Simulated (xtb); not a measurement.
# ClNO (nitrosyl chloride) at GFN1-xTB

What is the vertical ionisation energy of ClNO (nitrosyl chloride) at GFN1-xTB? 

Program for the calculation: xtb 6.7.1.

**The experiment to reproduce.**

From NIST CCCBDB, for the gas: dipole moment 1.9 D.

How close the calculation comes is told at the end.

### Step 1. The molecule

ClNO: 3 atoms, total charge 0, spin state singlet. SMILES: `O=NCl`. Geometry: relaxed at PBE0-D4/def2-TZVP.

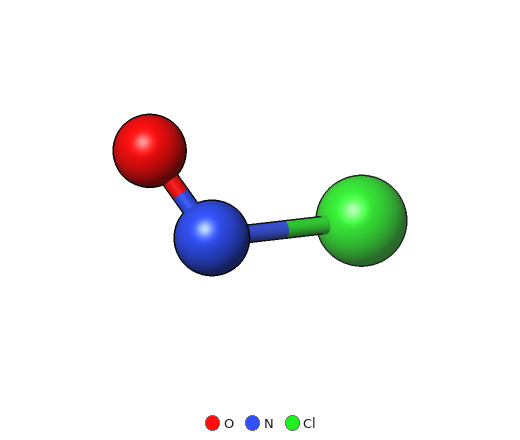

The structure, seen from a chosen angle (oxygen red, nitrogen blue, chlorine green).

### Step 2. Energy and gradient at GFN1-xTB

Input file struc.tmol:

```
$coord
      1.889877302716     -0.639351039745      0.971092460923  o
      0.098360244787     -1.132985298019     -0.067727784307  n
     -1.988237547503      1.772374132287     -0.903364676616  cl
$end
```

Launch:

```
$ xtb --grad --gfn 1 --json --parallel 1 -- struc.tmol | tee struc.out
```

The program printed:

```text
* xtb version 6.7.1
   ID    Z sym.   atoms
    1    8 o      1
    2    7 n      2
    3   17 cl     3

           -------------------------------------------------
          |                Calculation Setup                |
           -------------------------------------------------

          program call               : xtb --grad --gfn 1 --json --parallel 1 -- struc.tmol
          coordinate file            : struc.tmol
          omp threads                :                     1

           -------------------------------------------------
          |                 G F N 1 - x T B                 |
           -------------------------------------------------

[... 2 lines left out ...]
        zeta-weighting                 0.000000
[... 33 lines left out ...]
          :  -> SCF convergence          0.1000000E-05 Eh   :
          :  -> wf. convergence          0.2000000E-04 e    :
[... 12 lines left out ...]
   *** convergence criteria satisfied after 9 iterations ***
[... 28 lines left out ...]
         :: total energy             -12.012605749115 Eh    ::
[... 28 lines left out ...]

  Mulliken/CM5 charges         n(s)   n(p)   n(d)
     1o    -0.21830 -0.16140   1.714  4.504  0.000
     2n     0.32282  0.22747   1.645  3.032  0.000
     3cl   -0.10452 -0.06607   1.986  5.118  0.000

Wiberg/Mayer (AO) data.
largest (>0.10) Wiberg bond orders for each atom

 ---------------------------------------------------------------------------
     #   Z sym  total        # sym  WBO       # sym  WBO       # sym  WBO
 ---------------------------------------------------------------------------
     1   8 o    2.284 --     2 n    2.015     3 cl   0.269
     2   7 n    2.927 --     1 o    2.015     3 cl   0.912
     3  17 cl   1.181 --     2 n    0.912     1 o    0.269
 ---------------------------------------------------------------------------

Topologies differ in total number of bonds
Writing topology from bond orders to xtbtopo.mol

 dipole moment from electron density (au)
     X       Y       Z
  -0.0596  -0.2590  -0.0607  total (Debye):    0.693

           -------------------------------------------------
          | TOTAL ENERGY              -12.012605749115 Eh   |
          | GRADIENT NORM               0.070178739476 Eh/α |
          | HOMO-LUMO GAP               2.160573586588 eV   |
           -------------------------------------------------

------------------------------------------------------------------------
------------------------------------------------------------------------
 total:
 * wall-time:     0 d,  0 h,  0 min,  0.011 sec
 *  cpu-time:     0 d,  0 h,  0 min,  0.011 sec
 * ratio c/w:     0.998 speedup
 SCF:
 * wall-time:     0 d,  0 h,  0 min,  0.004 sec
 *  cpu-time:     0 d,  0 h,  0 min,  0.004 sec
 * ratio c/w:     1.000 speedup
```

Standard error:

```text
normal termination of xtb
```

Wall time 0.048 s (1 thread of AMD EPYC 7R43 (Zen 3), shared host).

### Step 3. The doublet cation at the same level

Input file coord:

```
$coord angs
     1.0000800    -0.3383300     0.5138800  O
     0.0520500    -0.5995500    -0.0358400  N
    -1.0521300     0.9379000    -0.4780400  Cl
$end
```

Launch:

```
$ xtb coord --grad --gfn 1 -c 1 -u 1 --parallel 1 > xtb.out
```

The program printed:

```text
* xtb version 6.7.1
   ID    Z sym.   atoms
    1    8 O      1
    2    7 N      2
    3   17 Cl     3

           -------------------------------------------------
          |                Calculation Setup                |
           -------------------------------------------------

          program call               : xtb coord --grad --gfn 1 -c 1 -u 1 --parallel 1
          coordinate file            : coord
          omp threads                :                     1

           -------------------------------------------------
          |                 G F N 1 - x T B                 |
           -------------------------------------------------

[... 2 lines left out ...]
        zeta-weighting                 0.000000
[... 33 lines left out ...]
          :  -> SCF convergence          0.1000000E-05 Eh   :
          :  -> wf. convergence          0.2000000E-04 e    :
[... 12 lines left out ...]
   *** convergence criteria satisfied after 14 iterations ***
[... 28 lines left out ...]
         :: total energy             -11.409443329805 Eh    ::
[... 28 lines left out ...]

  Mulliken/CM5 charges         n(s)   n(p)   n(d)
     1O    -0.04172  0.01518   1.711  4.331  0.000
     2N     0.49574  0.40039   1.614  2.890  0.000
     3Cl    0.54599  0.58443   1.989  4.460  0.006

Wiberg/Mayer (AO) data.
largest (>0.10) Wiberg bond orders for each atom

 ---------------------------------------------------------------------------
     #   Z sym  total        # sym  WBO       # sym  WBO       # sym  WBO
 ---------------------------------------------------------------------------
     1   8 O    2.472 --     2 N    2.181     3 Cl   0.291
     2   7 N    3.080 --     1 O    2.181     3 Cl   0.899
     3  17 Cl   1.191 --     2 N    0.899     1 O    0.291
 ---------------------------------------------------------------------------

Topologies differ in total number of bonds
Writing topology from bond orders to xtbtopo.mol

 dipole moment from electron density (au)
     X       Y       Z
  -1.0609   0.5721  -0.5222  total (Debye):    3.339

           -------------------------------------------------
          | TOTAL ENERGY              -11.409443329805 Eh   |
          | GRADIENT NORM               0.078493921946 Eh/α |
          | HOMO-LUMO GAP               2.083806646838 eV   |
           -------------------------------------------------

------------------------------------------------------------------------
------------------------------------------------------------------------
 total:
 * wall-time:     0 d,  0 h,  0 min,  0.012 sec
 *  cpu-time:     0 d,  0 h,  0 min,  0.012 sec
 * ratio c/w:     1.000 speedup
 SCF:
 * wall-time:     0 d,  0 h,  0 min,  0.004 sec
 *  cpu-time:     0 d,  0 h,  0 min,  0.004 sec
 * ratio c/w:     1.000 speedup
```

Standard error:

```text
normal termination of xtb
```

Wall time 0.047 s (1 thread of AMD EPYC 7R43 (Zen 3), shared host).

### Step 4. Outcome

Level: GFN1-xTB.

| quantity | value |
| --- | --- |
| singlet ClNO: total energy | -12.01261 Eh |
| singlet ClNO: dipole moment | 0.69 D |
| singlet ClNO: HOMO energy | -12.66 eV |
| singlet ClNO: LUMO energy | -10.50 eV |
| singlet ClNO: HOMO–LUMO gap | 2.16 eV |
| singlet ClNO: dispersion energy | -1.39 kJ/mol |
| singlet ClNO: largest force on an atom | 2.739 eV/Å |
| doublet cation: total energy | -11.40944 Eh |
| doublet cation: HOMO energy (partly filled) | -20.42 eV |
| doublet cation: LUMO energy | -18.34 eV |
| doublet cation: dispersion energy | -1.39 kJ/mol |
| doublet cation: largest force on an atom | 3.096 eV/Å |
| vertical ionisation energy (to the doublet cation) | 16.413 eV |

In words: The vertical ionisation energy comes to 16.41 eV (378 kcal/mol). The largest force (singlet ClNO) is 2.74 eV/Å: the shape isn't a stationary point for this species at this level. No empirical shift is applied, and without it xTB methods put this difference several eV too high. Mulliken charges (singlet ClNO) run from -0.22 on O1 to +0.32 on N2. The measured dipole moment is 1.90 D (NIST CCCBDB); the computed value is 1.21 D (64 %) too low. Mulliken charges (doublet cation) run from -0.04 on O1 to +0.55 on Cl3.
